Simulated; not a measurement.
# H_i (antibonding, by N) in GaN (P6_3mc), charge −1, part 2 of 2

Aim: the structure, spin and electronic states of H_i (antibonding, by N) in GaN (P6_3mc) with charge −1. The model is a cell of 72 host atoms with 1 H put in.

Plane-wave PAW DFT, PBE; relaxation and single points of a defect supercell at fixed charge in a uniform background.

So far: Starting point; Relaxation, PBE.

**3. Levels and charges at this geometry**

Level of this step: plane-wave PAW DFT, PBE; single point of a charged defect supercell on the structure relaxed with PBE; PAW set soft_1.

Defect states can disperse in a cell of this size, so the energy is taken again at a 2×2×2 shifted mesh, on the relaxed structure. This run also reports how far each state near the gap is spread.

The sampling is now a 2×2×2 shifted mesh.

qm1.point/input.yaml

```yaml
crystal:
  checkpoint: "../qm1.relax_smeared.run"
  host: checkpoint
total_charge: -1
basis:
  ecutwfc: 420
  xc_grid: 2
hamiltonian:
  xc: pbe
  pseudopotentials: { kind: paw, paw: { folder: soft_1 } }
kpoints:
  mp_grid: { grid: [2, 2, 2], shift: [0.5, 0.5, 0.5] }
scf:
  occupations: { method: fermi_dirac, width: 0.01 }
  max_iter: 80
output:
  forces: true
  eigenvalues: true
  charged_corrections:
    epsilon: [5.83, 5.83, 6.02]
    static_epsilon: [10.1, 10.1, 11.19]
    defect_position: [0.614274, 0.561881, 0.405413]
  eigenstates: { localisation: true }
  populations: true
  band_densities: [{ bands: [v1, v1] }, { bands: [c1, c1] }]
  write_density: true
  write_potential: true
  volumetric_format: npy
checkpoint:
  read: "../qm1.relax_smeared.run"
  write: "../qm1.point.run"
  compress: false
  write_wavefunctions: false
  write_every: 100000
```

Launch:

```bash
> dft run input.yaml --threads 4 --pin off --max-ram 11304MiB --backend cpu --events-out ev --progress --plain --runs-dir out
```

Numbers of over 12 decimals in the logs are rounded to 6 here.

Log:

```text
[...]
crystal.checkpoint: the structure is that of <dir>, a `relax` run, at its step 8: its result, under pbe at a charge of -1 e; 73 atoms read, 0 with a starting moment; crystal.structure_sha256 for this input is
[...]
Crystal: 73 atoms, lattice volume = 846.773 Å³
Basis set: ecut = 420 eV, 16529 PW (Γ), exchange–correlation on 144×144×144 points (8 copies of the dense FFT grid, shifted against one another)
Bands: 398, of which v1, the nominal top of the filled ones, is band 325 counted from 1 (324 counted from 0)
Symmetry: 1 space group operations
[...]
k-points: 4 of 8 (time reversal used)
[...]
iter 1 solved again at ethr=4.76e-5 eV; its pass at ethr=3.10e-3 eV (dr2=3.09e-1 eV) is discarded
[...]
SCF iter   9: F=-150046.201695 eV  HF=-150046.201695 eV  |F-HF|=6.58e-9  |Δ(HF+E_count)|=   8.14e-8  Δρ=9.70e-7  dr2=7.38e-9  ethr=1.27e-11  ⟨swp⟩=9.0  Hψ=9400  notcnv=0
SCF 1 converged in 9 iterations: F = -150046.201695 eV  dr2 = 7.38e-9
[...]
SCF converged after 9 iterations
Free energy (F): -150046.201695 eV
[...]
Internal energy: -150046.201695 eV  (E = F + TS)
E sigma→0 (E₀):  -150046.201695 eV
Fermi energy:    12.621447 eV
[...]
--- Forces (eV/Å), atoms counted from 1 ---
  atom   1  Ga     0.01695181    -0.00203874     0.06642464
  atom   2  Ga     0.08226934    -0.03877842    -0.04645427
  [... 30 atoms left out ...]
  atom  33  Ga     0.00133550    -0.03629241     0.08427614
  atom  34  Ga     0.07279985    -0.08545862    -0.05280164
  atom  35  N     -0.00964664    -0.14516390     0.15499765
  atom  36  N     -0.04135672     0.01583380     0.00122223
  [... 6 atoms left out ...]
  atom  43  N      0.08715061    -0.01798770    -0.01865697
  [... 14 atoms left out ...]
  atom  58  Ga    -0.07089998    -0.08192302    -0.05034351
  [... 1 atom left out ...]
  atom  60  N      0.02789128     0.01621089     0.00417512
  [... 5 atoms left out ...]
  atom  66  Ga    -0.00920873    -0.01494270    -0.05822686
  atom  67  N     -0.03731659    -0.00692314     0.00298741
  [... 5 atoms left out ...]
  atom  73  H     -0.00481376     0.31805982    -0.10792182
  max |Σ_I F_I| component: 1.47e-4 eV/Å
[...]
F Makov-Payne    = n/a  (the rows are of the electrons' constant alone; dft place-levels tells what screens the charge)
[...]
--- Band table (eV) ---
[...]
[... further k-points left out ...]
--- Löwdin populations: 73 sites ---
  site symbol       q [e]
     0     Ga     12.2298
     1     Ga     12.2324
  [... 30 atoms left out ...]
    32     Ga     12.2256
    33     Ga     12.2332
    34      N      5.7633
    35      N      5.7752
  [... 6 atoms left out ...]
    42      N      5.7778
  [... 14 atoms left out ...]
    57     Ga     12.2342
  [... 1 atom left out ...]
    59      N      5.7752
  [... 5 atoms left out ...]
    65     Ga     12.2441
    66      N      5.7775
  [... 5 atoms left out ...]
    72      H      0.7181
  spilling = 0.001548 (of n_electrons = 650.000000)
--- Band densities, each state counted as filled ---
  window                                       electrons  max residual (eV)  cut levels
  bands: [v1, v1]                               2.000000             3.1e-9           0
  bands: [c1, c1]                               2.000000             1.9e-4           0
```

Wall time 2.3 min (4 threads of Arm Neoverse V2, shared host); peak memory 5.8 GiB.

Under PBE at a 2×2×2 shifted mesh the largest force component on this structure is 0.32 eV/Å, so it isn't at rest in these settings.

From eigenstates.tsv, first k-point; energies on the run's zero. The participation number counts the atoms that a state is spread over, of 73; bands count from 0.

```tsv
spin	band	energy (eV)	occupation	participation	largest share on	share
both	319	8.685	2.00	41.8	N8	0.05
both	320	8.706	2.00	47.0	N47	0.03
both	321	8.740	2.00	45.1	N12	0.04
both	322	8.930	2.00	45.7	N72	0.03
both	323	8.992	2.00	45.9	N23	0.03
both	324	12.397	2.00	59.8	Ga26	0.05
both	325	12.967	0.00	21.1	Ga26	0.17
both	326	13.216	0.00	60.8	N11	0.03
both	327	13.313	0.00	55.9	Ga26	0.05
both	328	13.507	0.00	66.2	Ga33	0.03
both	329	13.581	0.00	64.0	N64	0.03
```

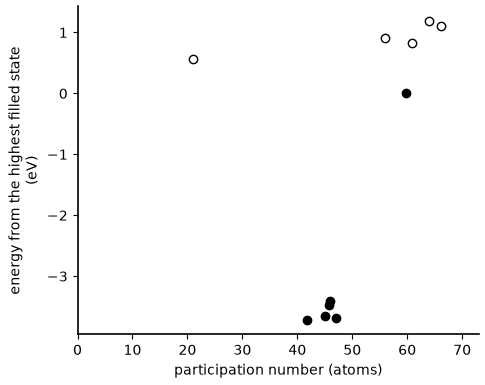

States next to the filling edge at the first k-point: energy against spread. Filled marks are occupied, open marks empty.

Under PBE at the first k-point of a 2×2×2 shifted mesh, the highest filled state is spread over 60 of 73 atoms, and the lowest empty one, 0.57 eV above it, is spread over 21 of 73 atoms.

Valence electrons by atom (Löwdin), nearest atoms first, with the excess over far atoms of the same element, which can also hold differences between inequivalent host sites (the log counts sites from 0):

```tsv
atom	distance from the centre (Å)	electrons	excess
H73	0.29	0.718	-
N35	0.75	5.763	-0.010
Ga58	2.03	12.234	0.000
Ga34	2.03	12.233	-0.001
Ga33	2.05	12.226	-0.009
N67	2.45	5.778	0.005
N43	2.45	5.778	0.005
N60	2.81	5.775	0.002
```

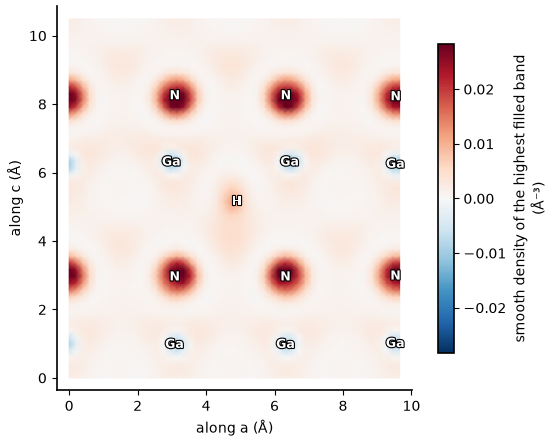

Smooth density of the highest filled band in the ac plane at fractional y = 0.562, through the centre, with atoms of Ga and N and H within 0.45 Å of it.

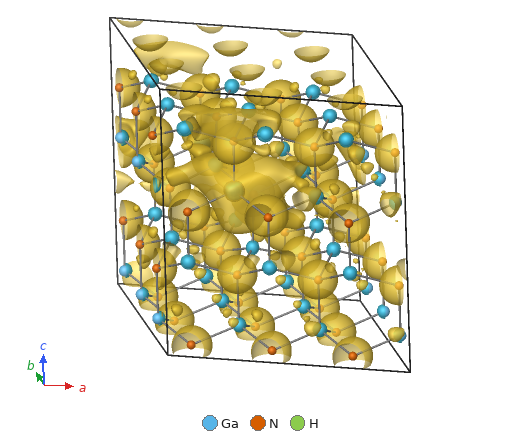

Surfaces of smooth density of the highest filled band = ±0.0034 Å⁻³, which hold about 50 % of the integral of its size. The two colours are the two signs.

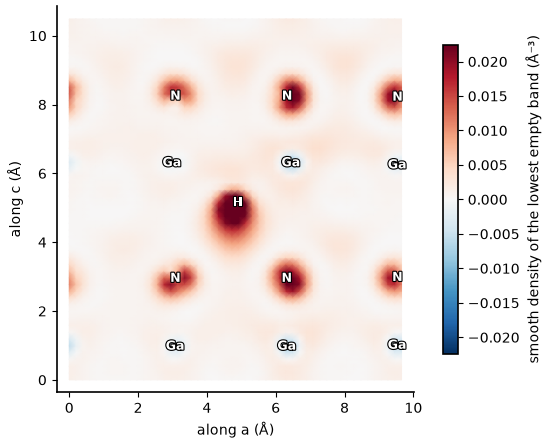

Smooth density of the lowest empty band in the ac plane at fractional y = 0.562, through the centre, with atoms of Ga and N and H within 0.45 Å of it.

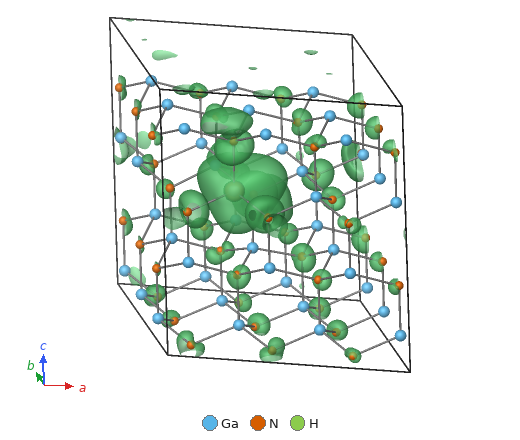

Surfaces of smooth density of the lowest empty band = ±0.0097 Å⁻³, which hold about 50 % of the integral of its size. The two colours are the two signs.

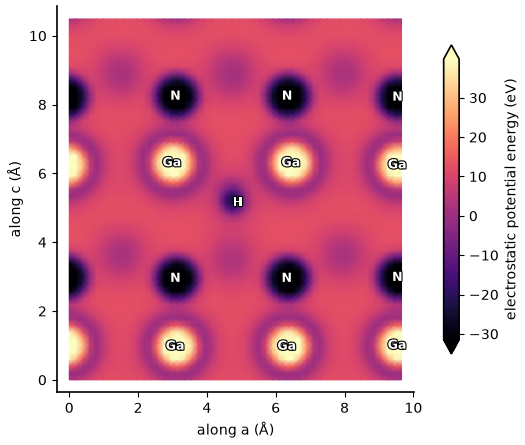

Electrostatic potential energy in the ac plane at fractional y = 0.562, through the centre, with atoms of Ga and N and H within 0.45 Å of it. With pseudopotentials it is smooth inside the atoms' cores, unlike the true potential.

**4. Results**

```
charge                                                                 : −1
total moment                                                           : none, the run has no spin polarisation
energy gained in the first finished relaxation of this state as set up : 2.47 eV, from the start as set up
largest displacement from the places given at the start                : 0.29 Å
neighbours of H73                                                      : N 1.04, Ga 2.11, Ga 2.11, Ga 2.11, N 2.28, N 2.28 Å
highest filled state at the first k-point                              : spread over 60 of 73 atoms
lowest empty state at the first k-point                                : 0.57 eV above it, spread over 21 of 73 atoms
```

What this shows: At charge −1 the cell relaxes by 2.47 eV from its start (a figure that depends in part on that start) in its first finished relaxation; after the last one (PBE) atoms stand up to 0.29 Å from the places given at the start; at the first k-point the highest filled state is spread over 60 of 73 atoms and the lowest empty one lies 0.57 eV above it. The energy fell by 2.474 eV from the randomly displaced start; against the sites as typed, N35 ends farthest off, by 0.29 Å, once the mean shift is taken out. Filled and empty levels lie under 1 eV apart, and no spin-polarised run was made, so a triplet could lie lower. Keep in mind: PBE makes the gap too small and tends to spread out bound carriers; force components of up to 0.32 eV/Å remain in a run at the final settings.

[Logs are printed without paths, hosts, clocks, repeated set-up lines and the standing remarks that a program may print on its own settings, such as how far it seeks lower states.]

[Hosts, paths, dates, database ids (printed as entryN), source tags and the programs' standing remarks are cut or masked in the printed files.]

[A defect's name tells the site on which it was built; relaxed atoms can leave that site.]

[For some hosts the program warned that the k-mesh of the response run may be too coarse for force constants and the static dielectric constant; such warnings are not shown here.]
